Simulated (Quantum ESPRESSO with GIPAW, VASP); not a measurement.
# Do plane-wave codes agree on the shieldings of SrCl2?

The same structure and functional (PBE) go through two programs with their own PAW files. All values are calculated, scalar-relativistic and without spin-orbit coupling, include the cores, and leave out the macroscopic shape term.

Space group Fm-3m (No. 225); atoms are numbered in the order of the file.

```xyz
3
Lattice="0.0000 3.4884 3.4884 3.4884 0.0000 3.4884 3.4884 3.4884 0.0000" Properties=species:S:1:pos:R:3 pbc="T T T"
Sr    0.0000    0.0000    0.0000
Cl    5.2325    5.2325    5.2325
Cl    1.7442    1.7442    1.7442
```

- VASP 6.6.1: LCHIMAG, datasets Sr_sv and Cl (PBE 64), 370 eV, mesh 6×6×6
- gipaw.x (a patched development version of Quantum ESPRESSO): pslibrary recipes Sr spn and Cl n, 55 Ry, mesh 5×5×5

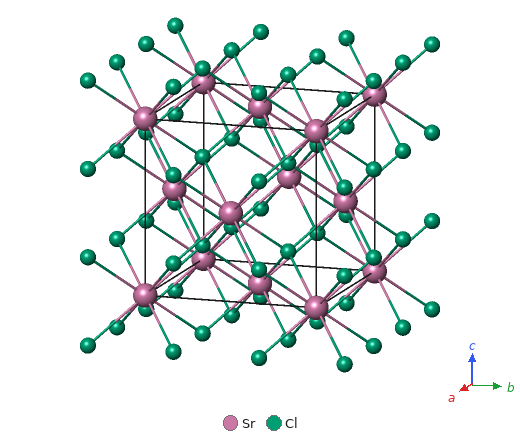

The structure (strontium pink, chlorine teal). Some periodic images of atoms are drawn too.

Q: What shieldings come out, and where do the programs part?

```csv
site,like atoms,σ VASP (ppm),σ gipaw.x (ppm)
Sr1,1,2934.7,2929.8
Cl2,2,742.0,737.5
```

VASP and gipaw.x, which both use linear response, differ by +4.9 ppm on Sr1 and by +4.5 ppm on Cl2, the extremes here. VASP's shape term for a sphere would add 10.9 ppm to every site.

Measured cost of this study's runs, whether or not they are used above (PBE, SrCl2, 3 atoms), on shared hosts:

| program | run | k-mesh | cutoff | hardware | wall time |
| --- | --- | --- | --- | --- | --- |
| Quantum ESPRESSO | SCF | 5×5×5 | 55 Ry | 4 MPI ranks of Intel Xeon 6975P-C (Granite Rapids) | 8.8 s |
| Quantum ESPRESSO's gipaw.x | NMR shieldings | 5×5×5 | 55 Ry | 4 MPI ranks of Intel Xeon 6975P-C (Granite Rapids) | 41 s |
| VASP | NMR shieldings and field gradients | 6×6×6 | 370 eV | 4 MPI ranks of AMD EPYC 9R14 (Zen 4) | not given |

Each time is that of one step. Some steps read the files of earlier runs, which need not all be listed here.

[Logs are printed without paths, hosts, clocks, repeated set-up lines and the standing remarks that a program may print on its own settings, such as how far it seeks lower states.]

[Hosts, paths, dates, database ids (printed as entryN), source tags and the programs' standing remarks are cut or masked in the printed files.]

[This study's Quantum ESPRESSO runs used a patched development version (8.0dev).]
